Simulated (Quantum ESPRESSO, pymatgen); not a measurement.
# Lattice constants of HgPd: measured and computed

HgPd (space group P4/mmm, No. 123), with a = 3.026 Å and c = 3.702 Å, as measured (The Canadian Mineralogist 28, 751 (1990)). The cell and the atoms were relaxed at zero pressure with four functionals in Quantum ESPRESSO.

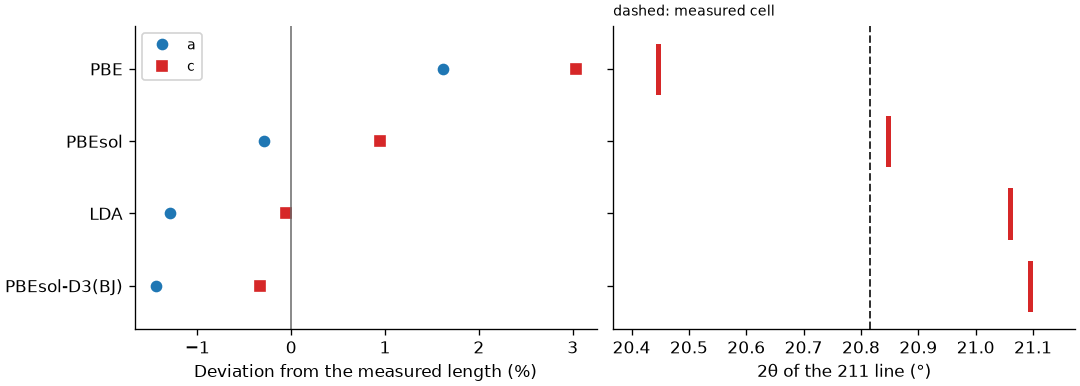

PBEsol comes closest to the measured volume (+0.3 %); PBEsol-D3(BJ) gives the smallest cell (−3.2 %) and PBE the largest (+6.4 %). LDA, PBEsol and PBE follow in their usual order: LDA binds most strongly, PBE least. The dispersion correction in PBEsol-D3(BJ) makes the cell's volume 3.5 % smaller than with PBEsol alone. Measured against experiment, every functional gives a larger c/a, by 1.1 % or more. That can be an error that they share or lie with the measured cell, its temperature for one. In a powder pattern that matters: with X-rays of 0.4592 Å the (211) line stands at 20.82° for the measured cell and between 20.45° and 21.10° for the computed ones. The computed cells leave out thermal expansion and zero-point motion, which usually make a real cell slightly larger; the temperature of the measurement isn't recorded.

| functional | a (Å) | c (Å) | volume (%) |
| --- | --- | --- | --- |
| measured | 3.026 | 3.702 |  |
| PBEsol-D3(BJ) | 2.982 | 3.690 | −3.2 |
| LDA | 2.987 | 3.700 | −2.6 |
| PBEsol | 3.017 | 3.737 | +0.3 |
| PBE | 3.075 | 3.814 | +6.4 |

Run times and hardware (HgPd), on shared hosts:

| program | run | level | atoms | k-mesh | cutoff | hardware | wall time |
| --- | --- | --- | --- | --- | --- | --- | --- |
| pymatgen | X-ray powder pattern | – | – | – | – | 4 threads of Arm Neoverse V1 | 2.6 s |
| Quantum ESPRESSO's pw.x | cell relaxation | PBE | 2 | 11×11×9 | 544.2 eV | 4 MPI ranks of Arm Neoverse V1 | 61 s |
| Quantum ESPRESSO's pw.x | cell relaxation | LDA | 2 | 11×11×9 | 544.2 eV | 4 MPI ranks of Arm Neoverse V1 | 57 s |
| Quantum ESPRESSO's pw.x | cell relaxation | PBEsol | 2 | 11×11×9 | 544.2 eV | 4 MPI ranks of Arm Neoverse V1 | 51 s |
| Quantum ESPRESSO's pw.x | cell relaxation | PBEsol-D3(BJ) | 2 | 11×11×9 | 544.2 eV | 4 MPI ranks of Arm Neoverse V1 | 62 s |

[This study's Quantum ESPRESSO runs used version 7.5.]
